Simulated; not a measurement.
**Geometry relaxation of Si$_{2}$H$_{4}$Cl$_{2}$OF$_{2}$ (part 1 of 3)**

- system: Si$_{2}$H$_{4}$Cl$_{2}$OF$_{2}$
- method: RKS PBE0-D4/def2-TZVP

The geometry is a transition state displaced along its imaginary mode. The reaction was set up to form Si1–Cl8 and O2–H7 and to break Si1–O2 and H7–Cl8 (atoms counted from 1 in the order of the input); sticks are drawn by distance alone. Figures and captions count atoms from 1; the log counts them from 0 in places.

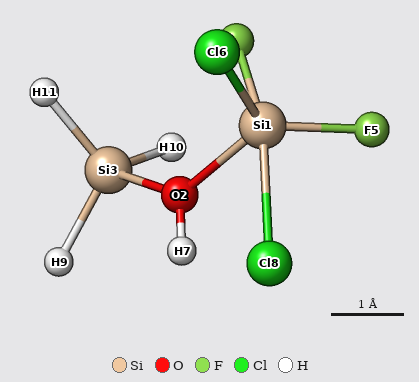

**Figure 1.** The input geometry (ball-and-stick view, seen at a tilt; atoms are numbered from 1 in the order of the input). Bond lengths as drawn: Cl–Si 2.04 to 2.19 Å, F–Si 1.58 to 1.64 Å, H–O 0.89 Å, H–Si 1.47 Å and O–Si 1.73 to 1.80 Å.

**The input**
```yaml
crystal:
  periodic: [false, false, false]
  atoms:
    - {symbol: Si, position_ang: [-0.414676, 0.692800, 1.219047]}
    - {symbol: O, position_ang: [0.245701, 0.278745, -0.407385]}
    - {symbol: Si, position_ang: [0.262984, -1.161525, -1.361969]}
    - {symbol: F, position_ang: [-0.955568, -0.859421, 1.193894]}
    - {symbol: F, position_ang: [-1.856841, 1.334097, 1.300295]}
    - {symbol: Cl, position_ang: [0.737903, 0.465089, 2.886234]}
    - {symbol: H, position_ang: [0.620827, 1.045214, -0.654693]}
    - {symbol: Cl, position_ang: [0.493236, 2.595279, 0.622198]}
    - {symbol: H, position_ang: [1.041501, -0.711084, -2.529087]}
    - {symbol: H, position_ang: [-1.128604, -1.486921, -1.692766]}
    - {symbol: H, position_ang: [0.953536, -2.192273, -0.575767]}
basis:
  gaussian: {orbitals: def2-TZVP}
hamiltonian: {xc: pbe0, dispersion: d4}
relax: {f_tol: 0.005, max_steps: 200}
```

Hardware: 4 CPU threads, shared host.

Command:
```bash
dft run in.yaml --threads 4 --pin off --events-out ev --progress --plain --max-ram 66560MiB --backend cuda --devices 0, --max-vram 37GiB
```

**The program's output**
```
Functional definition: PBE0
  name "PBE0"
  cite "Adamo & Barone, J. Chem. Phys. 110, 6158 (1999) doi:10.1063/1.478522"
  cite "Perdew, Burke & Ernzerhof, Phys. Rev. Lett. 77, 3865 (1996) doi:10.1103/PhysRevLett.77.3865"
  parent pbe
  parameter a = 0.25
  parameter kappa = 0.804
  parameter beta = 0.06672455060314922
  exchange = (1 - a)*pbe_x(kappa = kappa, mu = beta*pi^2/3) + a*exact_x
  correlation = pbe_c(beta = beta)
1711 factors; their error is unknown
mean field evaluation 1: about -48329.9872 eV, gradient 6.2e1 eV
mean field evaluation 2: about -48324.7212 eV, gradient 8.7e1 eV
mean field evaluation 4: about -48335.3788 eV, gradient 2.1e0 eV
mean field evaluation 8: about -48335.3894 eV, gradient 4.9e-2 eV
mean field evaluation 16: about -48335.5535 eV, gradient 1.0e-4 eV
mean field -48335.55350446 eV, -1776.2988282740 hartree, gradient 1.9e-5 eV, S^2 0.000000; 0 other end points of the search recorded, 0 dependent functions left out
the calculation of the forces begins
reference -48335.55354059 eV, -1776.2988296019 hartree; 46, 46 occupied and 219, 219 virtual orbitals, 1711 factors
relax step   1: F+E_penalty+E_count = -48335.86785998 eV  Δ(F+E_penalty+E_count) = +0.000e0 eV  max|allowed force component| = 5.047e0 eV/Å  Δτ_max = 0.0000 Å  (28 SCF iters, accepted)
these checks for a lower state are left out or cut short: starts, cluster_reference, orbital_swaps, neighbouring_geometries, increment
1711 factors; their error is unknown
mean field -48335.83138352 eV, -1776.3090401412 hartree, gradient 1.1e-5 eV, S^2 0.000000; 0 other end points of the search recorded, 0 dependent functions left out
[... from here on the field's lines of each further geometry are left out, up to the last ...]
relax step   2: F+E_penalty+E_count = -48336.14359325 eV  Δ(F+E_penalty+E_count) = -2.757e-1 eV  max|allowed force component| = 7.608e-1 eV/Å  Δτ_max = 0.1069 Å  (30 SCF iters, accepted)
relax step   3: F+E_penalty+E_count = -48336.17333854 eV  Δ(F+E_penalty+E_count) = -2.975e-2 eV  max|allowed force component| = 1.110e-1 eV/Å  Δτ_max = 0.0580 Å  (31 SCF iters, accepted)
relax step   4: F+E_penalty+E_count = -48336.18092536 eV  Δ(F+E_penalty+E_count) = -7.587e-3 eV  max|allowed force component| = 3.110e-1 eV/Å  Δτ_max = 0.0340 Å  (32 SCF iters, accepted)
relax step   5: F+E_penalty+E_count = -48336.18338495 eV  Δ(F+E_penalty+E_count) = -2.460e-3 eV  max|allowed force component| = 5.922e-1 eV/Å  Δτ_max = 0.0560 Å  (30 SCF iters, accepted)
relax step   6: F+E_penalty+E_count = -48336.19233410 eV  Δ(F+E_penalty+E_count) = -8.949e-3 eV  max|allowed force component| = 2.501e-1 eV/Å  Δτ_max = 0.0749 Å  (30 SCF iters, accepted)
relax step   7: F+E_penalty+E_count = -48336.19289174 eV  Δ(F+E_penalty+E_count) = -5.576e-4 eV  max|allowed force component| = 1.184e-1 eV/Å  Δτ_max = 0.0915 Å  (29 SCF iters, accepted)
relax step   8: F+E_penalty+E_count = -48336.19513236 eV  Δ(F+E_penalty+E_count) = -2.241e-3 eV  max|allowed force component| = 6.510e-2 eV/Å  Δτ_max = 0.0498 Å  (31 SCF iters, accepted)
relax step   9: F+E_penalty+E_count = -48336.19583956 eV  Δ(F+E_penalty+E_count) = -7.072e-4 eV  max|allowed force component| = 3.485e-2 eV/Å  Δτ_max = 0.0303 Å  (31 SCF iters, accepted)
relax step  10: F+E_penalty+E_count = -48336.19610374 eV  Δ(F+E_penalty+E_count) = -2.642e-4 eV  max|allowed force component| = 1.797e-2 eV/Å  Δτ_max = 0.0241 Å  (31 SCF iters, accepted)
relax step  11: F+E_penalty+E_count = -48336.19628454 eV  Δ(F+E_penalty+E_count) = -1.808e-4 eV  max|allowed force component| = 3.104e-2 eV/Å  Δτ_max = 0.0434 Å  (30 SCF iters, accepted)
relax step  12: F+E_penalty+E_count = -48336.19638076 eV  Δ(F+E_penalty+E_count) = -9.622e-5 eV  max|allowed force component| = 3.773e-2 eV/Å  Δτ_max = 0.0181 Å  (31 SCF iters, accepted)
relax step  13: F+E_penalty+E_count = -48336.19646356 eV  Δ(F+E_penalty+E_count) = -8.280e-5 eV  max|allowed force component| = 1.791e-2 eV/Å  Δτ_max = 0.0096 Å  (32 SCF iters, accepted)
relax step  14: F+E_penalty+E_count = -48336.19650455 eV  Δ(F+E_penalty+E_count) = -4.099e-5 eV  max|allowed force component| = 1.513e-2 eV/Å  Δτ_max = 0.0131 Å  (33 SCF iters, accepted)
relax step  15: F+E_penalty+E_count = -48336.19652833 eV  Δ(F+E_penalty+E_count) = -2.378e-5 eV  max|allowed force component| = 1.612e-2 eV/Å  Δτ_max = 0.0107 Å  (32 SCF iters, accepted)
relax step  16: F+E_penalty+E_count = -48336.19656366 eV  Δ(F+E_penalty+E_count) = -3.533e-5 eV  max|allowed force component| = 2.005e-2 eV/Å  Δτ_max = 0.0152 Å  (31 SCF iters, accepted)
relax step  17: F+E_penalty+E_count = -48336.19660624 eV  Δ(F+E_penalty+E_count) = -4.258e-5 eV  max|allowed force component| = 1.752e-2 eV/Å  Δτ_max = 0.0219 Å  (31 SCF iters, accepted)
relax step  18: F+E_penalty+E_count = -48336.19663321 eV  Δ(F+E_penalty+E_count) = -2.696e-5 eV  max|allowed force component| = 1.850e-2 eV/Å  Δτ_max = 0.0174 Å  (31 SCF iters, accepted)
relax step  19: F+E_penalty+E_count = -48336.19666468 eV  Δ(F+E_penalty+E_count) = -3.147e-5 eV  max|allowed force component| = 3.402e-2 eV/Å  Δτ_max = 0.0245 Å  (31 SCF iters, accepted)
relax step  20: F+E_penalty+E_count = -48336.19671348 eV  Δ(F+E_penalty+E_count) = -4.881e-5 eV  max|allowed force component| = 6.278e-2 eV/Å  Δτ_max = 0.0251 Å  (31 SCF iters, accepted)
relax step  21: F+E_penalty+E_count = -48336.19684732 eV  Δ(F+E_penalty+E_count) = -1.338e-4 eV  max|allowed force component| = 1.688e-1 eV/Å  Δτ_max = 0.0696 Å  (30 SCF iters, accepted)
relax step  22: F+E_penalty+E_count = -48336.19725267 eV  Δ(F+E_penalty+E_count) = -4.053e-4 eV  max|allowed force component| = 2.073e-1 eV/Å  Δτ_max = 0.0353 Å  (31 SCF iters, accepted)
relax step  23: F+E_penalty+E_count = -48336.19608891 eV  Δ(F+E_penalty+E_count) = +1.164e-3 eV  max|allowed force component| = 7.213e-1 eV/Å  Δτ_max = 0.1956 Å  (29 SCF iters, rejected (line search))
relax step  24: F+E_penalty+E_count = -48336.19802042 eV  Δ(F+E_penalty+E_count) = -7.678e-4 eV  max|allowed force component| = 1.834e-1 eV/Å  Δτ_max = 0.0978 Å  (30 SCF iters, accepted)
relax step  25: F+E_penalty+E_count = -48336.21111536 eV  Δ(F+E_penalty+E_count) = -1.309e-2 eV  max|allowed force component| = 1.385e-1 eV/Å  Δτ_max = 0.0989 Å  (30 SCF iters, accepted)
relax step  26: F+E_penalty+E_count = -48336.23540157 eV  Δ(F+E_penalty+E_count) = -2.429e-2 eV  max|allowed force component| = 2.798e-1 eV/Å  Δτ_max = 0.1489 Å  (30 SCF iters, accepted)
relax step  27: F+E_penalty+E_count = -48336.28176796 eV  Δ(F+E_penalty+E_count) = -4.637e-2 eV  max|allowed force component| = 7.737e-1 eV/Å  Δτ_max = 0.2000 Å  (37 SCF iters, accepted)
relax step  28: F+E_penalty+E_count = -48336.34130696 eV  Δ(F+E_penalty+E_count) = -5.954e-2 eV  max|allowed force component| = 1.340e0 eV/Å  Δτ_max = 0.1954 Å  (36 SCF iters, accepted)
relax step  29: F+E_penalty+E_count = -48336.48489977 eV  Δ(F+E_penalty+E_count) = -1.436e-1 eV  max|allowed force component| = 7.998e-1 eV/Å  Δτ_max = 0.2000 Å  (37 SCF iters, accepted)
relax step  30: F+E_penalty+E_count = -48336.59467316 eV  Δ(F+E_penalty+E_count) = -1.098e-1 eV  max|allowed force component| = 4.740e-1 eV/Å  Δτ_max = 0.2000 Å  (30 SCF iters, accepted)
relax step  31: F+E_penalty+E_count = -48336.66722082 eV  Δ(F+E_penalty+E_count) = -7.255e-2 eV  max|allowed force component| = 4.769e-1 eV/Å  Δτ_max = 0.1949 Å  (30 SCF iters, accepted)
relax step  32: F+E_penalty+E_count = -48336.63879756 eV  Δ(F+E_penalty+E_count) = +2.842e-2 eV  max|allowed force component| = 8.188e-1 eV/Å  Δτ_max = 0.1938 Å  (30 SCF iters, rejected (line search))
relax step  33: F+E_penalty+E_count = -48336.71500326 eV  Δ(F+E_penalty+E_count) = -4.778e-2 eV  max|allowed force component| = 1.781e-1 eV/Å  Δτ_max = 0.0966 Å  (30 SCF iters, accepted)
relax step  34: F+E_penalty+E_count = -48336.73479702 eV  Δ(F+E_penalty+E_count) = -1.979e-2 eV  max|allowed force component| = 1.012e-1 eV/Å  Δτ_max = 0.1000 Å  (30 SCF iters, accepted)
relax step  35: F+E_penalty+E_count = -48336.73943186 eV  Δ(F+E_penalty+E_count) = -4.635e-3 eV  max|allowed force component| = 8.339e-2 eV/Å  Δτ_max = 0.0763 Å  (30 SCF iters, accepted)
relax step  36: F+E_penalty+E_count = -48336.71456706 eV  Δ(F+E_penalty+E_count) = +2.486e-2 eV  max|allowed force component| = 1.459e0 eV/Å  Δτ_max = 0.1315 Å  (29 SCF iters, rejected (line search))
relax step  37: F+E_penalty+E_count = -48336.74326375 eV  Δ(F+E_penalty+E_count) = -3.832e-3 eV  max|allowed force component| = 1.862e-1 eV/Å  Δτ_max = 0.0641 Å  (30 SCF iters, accepted)
relax step  38: F+E_penalty+E_count = -48336.71414785 eV  Δ(F+E_penalty+E_count) = +2.912e-2 eV  max|allowed force component| = 1.288e0 eV/Å  Δτ_max = 0.0975 Å  (30 SCF iters, rejected (line search))
relax step  39: F+E_penalty+E_count = -48336.74663991 eV  Δ(F+E_penalty+E_count) = -3.376e-3 eV  max|allowed force component| = 1.218e-1 eV/Å  Δτ_max = 0.0487 Å  (30 SCF iters, accepted)
relax step  40: F+E_penalty+E_count = -48336.74841500 eV  Δ(F+E_penalty+E_count) = -1.775e-3 eV  max|allowed force component| = 1.517e-1 eV/Å  Δτ_max = 0.0488 Å  (30 SCF iters, accepted)
relax step  41: F+E_penalty+E_count = -48336.74978777 eV  Δ(F+E_penalty+E_count) = -1.373e-3 eV  max|allowed force component| = 1.119e-1 eV/Å  Δτ_max = 0.0567 Å  (31 SCF iters, accepted)
relax step  42: F+E_penalty+E_count = -48336.75063505 eV  Δ(F+E_penalty+E_count) = -8.473e-4 eV  max|allowed force component| = 5.297e-2 eV/Å  Δτ_max = 0.0477 Å  (30 SCF iters, accepted)
relax step  43: F+E_penalty+E_count = -48336.75094671 eV  Δ(F+E_penalty+E_count) = -3.117e-4 eV  max|allowed force component| = 5.938e-2 eV/Å  Δτ_max = 0.0234 Å  (31 SCF iters, accepted)
relax step  44: F+E_penalty+E_count = -48336.75113723 eV  Δ(F+E_penalty+E_count) = -1.905e-4 eV  max|allowed force component| = 4.101e-2 eV/Å  Δτ_max = 0.0134 Å  (32 SCF iters, accepted)
relax step  45: F+E_penalty+E_count = -48336.75125614 eV  Δ(F+E_penalty+E_count) = -1.189e-4 eV  max|allowed force component| = 1.705e-2 eV/Å  Δτ_max = 0.0121 Å  (31 SCF iters, accepted)
relax step  46: F+E_penalty+E_count = -48336.75124448 eV  Δ(F+E_penalty+E_count) = +1.166e-5 eV  max|allowed force component| = 4.107e-2 eV/Å  Δτ_max = 0.0157 Å  (33 SCF iters, rejected (line search))
relax step  47: F+E_penalty+E_count = -48336.75130237 eV  Δ(F+E_penalty+E_count) = -4.623e-5 eV  max|allowed force component| = 5.765e-3 eV/Å  Δτ_max = 0.0078 Å  (32 SCF iters, accepted)
relax step  48: F+E_penalty+E_count = -48336.75135831 eV  Δ(F+E_penalty+E_count) = -5.594e-5 eV  max|allowed force component| = 1.450e-2 eV/Å  Δτ_max = 0.0156 Å  (31 SCF iters, accepted)
relax step  49: F+E_penalty+E_count = -48336.75138763 eV  Δ(F+E_penalty+E_count) = -2.931e-5 eV  max|allowed force component| = 1.470e-2 eV/Å  Δτ_max = 0.0096 Å  (31 SCF iters, accepted)
relax step  50: F+E_penalty+E_count = -48336.75144512 eV  Δ(F+E_penalty+E_count) = -5.749e-5 eV  max|allowed force component| = 1.099e-2 eV/Å  Δτ_max = 0.0228 Å  (31 SCF iters, accepted)
relax step  51: F+E_penalty+E_count = -48336.75148448 eV  Δ(F+E_penalty+E_count) = -3.937e-5 eV  max|allowed force component| = 1.427e-2 eV/Å  Δτ_max = 0.0187 Å  (31 SCF iters, accepted)
relax step  52: F+E_penalty+E_count = -48336.75150594 eV  Δ(F+E_penalty+E_count) = -2.145e-5 eV  max|allowed force component| = 1.369e-2 eV/Å  Δτ_max = 0.0090 Å  (31 SCF iters, accepted)
relax step  53: F+E_penalty+E_count = -48336.75152384 eV  Δ(F+E_penalty+E_count) = -1.790e-5 eV  max|allowed force component| = 1.055e-2 eV/Å  Δτ_max = 0.0090 Å  (33 SCF iters, accepted)
the calculation of the forces begins
reference -48336.45300700 eV, -1776.3318843825 hartree; 46, 46 occupied and 219, 219 virtual orbitals, 1711 factors
relax step  54: F+E_penalty+E_count = -48336.75153213 eV  Δ(F+E_penalty+E_count) = -8.295e-6 eV  max|allowed force component| = 4.115e-3 eV/Å  Δτ_max = 0.0059 Å  (32 SCF iters, accepted)
```

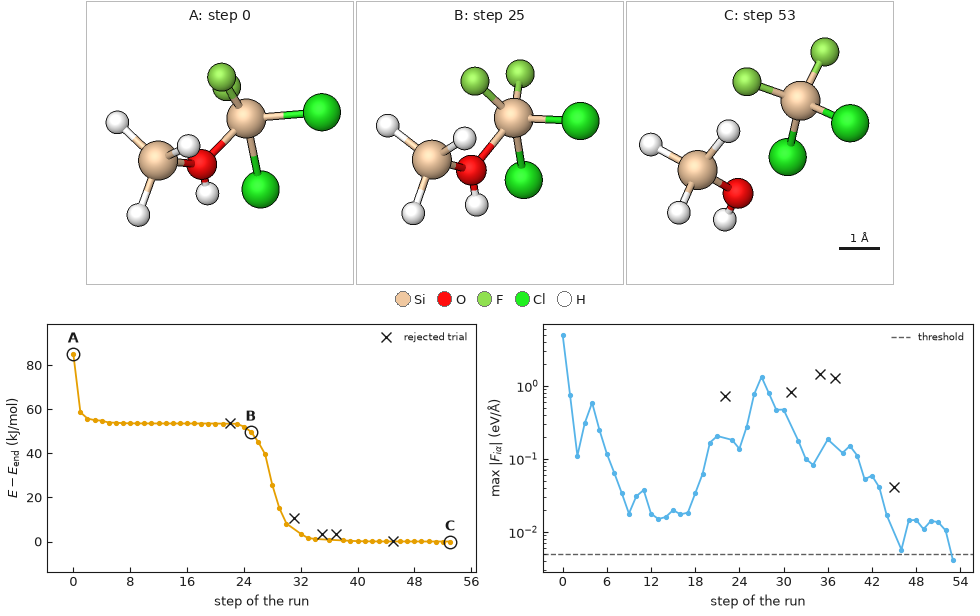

**Figure 2.** Frames of the relaxation (ball-and-stick view, seen at a tilt) above the curves, on which the letters mark them (the first geometry is step 0 here and step 1 in the log).

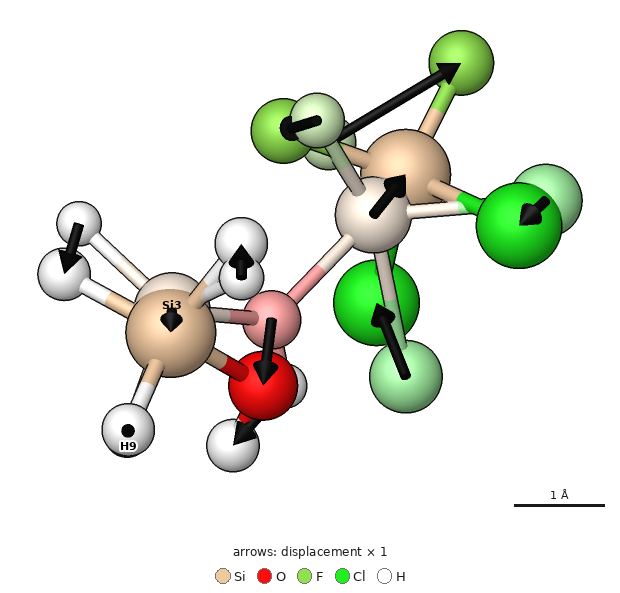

**Figure 3.** Start (faint) and end (solid) with the displacements as black arrows, at true length (ball-and-stick view, seen at a tilt). The two geometries are laid on each other by the best rigid fit. The energy falls by 85.3 kJ/mol in 53 geometry steps. Largest force component: 5 eV/Å at the start, 0.0041 eV/Å at the end. The line search rejected the trial steps at points 22, 31, 35, 37, 45 (counted from 0) and went back. The atom that moves furthest after the best rigid fit is F5 (1.73 Å). Largest moves by element: F 1.73 Å, Cl 1.09 Å, H 1.06 Å, O 0.83 Å, Si 0.73 Å. Distances before and after: Si1–O2 1.804 → 3.260 Å, Si1–Cl8 2.191 → 2.011 Å, O2–Si3 1.728 → 1.653 Å, Si1–F4 1.644 → 1.572 Å. Bonds break: Si1–O2 (1.80 → 3.26 Å). Among the angles that change: F4–Si1–Cl8 162.2° → 110.3°, Cl6–Si1–Cl8 94.9° → 113.0°, F5–Si1–Cl8 92.3° → 107.7°. (Atoms are counted from 1 in the order of the input.)

```
1711 factors; their error is unknown
mean field -48336.45297037 eV, -1776.3318830367 hartree, gradient 4.5e-5 eV, S^2 0.000000; 1 other end points of the search recorded, 0 dependent functions left out
the calculation of the forces begins
reference -48336.45300700 eV, -1776.3318843825 hartree; 46, 46 occupied and 219, 219 virtual orbitals, 1711 factors
Total energy: -48336.75156876 eV, -1776.3428563248 hartree
Atom 0 at    -0.823233     0.997577     1.756225 Å, force    -0.001711    -0.002746    -0.001083 eV/Å
Atom 1 at     0.929589     0.237579    -0.885123 Å, force     0.000028     0.003524    -0.004116 eV/Å
Atom 2 at     0.563195    -1.259456    -1.481886 Å, force     0.000937    -0.002477     0.003545 eV/Å
Atom 3 at    -1.525121    -0.065399     0.835138 Å, force     0.000358     0.002561     0.000962 eV/Å
Atom 4 at    -1.801039     1.258925     2.961328 Å, force    -0.000447     0.000178    -0.000227 eV/Å
Atom 5 at     0.898161     0.274190     2.483543 Å, force     0.001909    -0.000195     0.001085 eV/Å
Atom 6 at     0.969970     0.967235    -1.504481 Å, force     0.000260    -0.000209     0.003212 eV/Å
Atom 7 at    -0.592419     2.734159     0.767761 Å, force    -0.000047     0.000193    -0.000571 eV/Å
Atom 8 at     1.572781    -1.694879    -2.485223 Å, force     0.000582     0.000009    -0.002249 eV/Å
Atom 9 at    -0.774726    -1.278498    -2.130274 Å, force    -0.001220    -0.000157    -0.001223 eV/Å
Atom 10 at     0.582841    -2.171434    -0.317006 Å, force    -0.000649    -0.000681     0.000666 eV/Å
Dipole moment:     0.157189     0.124285    -0.327052 e Å
```

**Trajectory as extended XYZ (Å, eV, eV/Å), 43 of the 54 frames kept, from step=1 to step=54**
```
11
Properties=species:S:1:pos:R:3:forces:R:3 step=1 energy=-48335.86786
Si   -0.4147    0.6928    1.2190   -0.1363  -0.3596   0.2205
O     0.2457    0.2787   -0.4074   -2.3115  -5.0467   1.3158
Si    0.2630   -1.1615   -1.3620   -0.0527   0.0512   0.2561
F    -0.9556   -0.8594    1.1939    0.0994   0.1439  -0.0492
F    -1.8568    1.3341    1.3003   -0.1650   0.0887   0.0954
Cl    0.7379    0.4651    2.8862   -0.0209   0.0020   0.0613
H     0.6208    1.0452   -0.6547    2.5893   4.7008  -2.0909
Cl    0.4932    2.5953    0.6222    0.0093   0.5469   0.3444
H     1.0415   -0.7111   -2.5291    0.0396  -0.0295  -0.1062
H    -1.1286   -1.4869   -1.6928   -0.0797  -0.0382  -0.0429
H     0.9535   -2.1923   -0.5758    0.0285  -0.0595  -0.0043
```

Timing: the PBE0-D4/def2-TZVP run behind this (11 atoms in its input) needed 97 s of wall time on one NVIDIA H100 GPU, with 4 threads of AMD EPYC 7R13. The machine and GPU were shared with other jobs. The program was a development build.
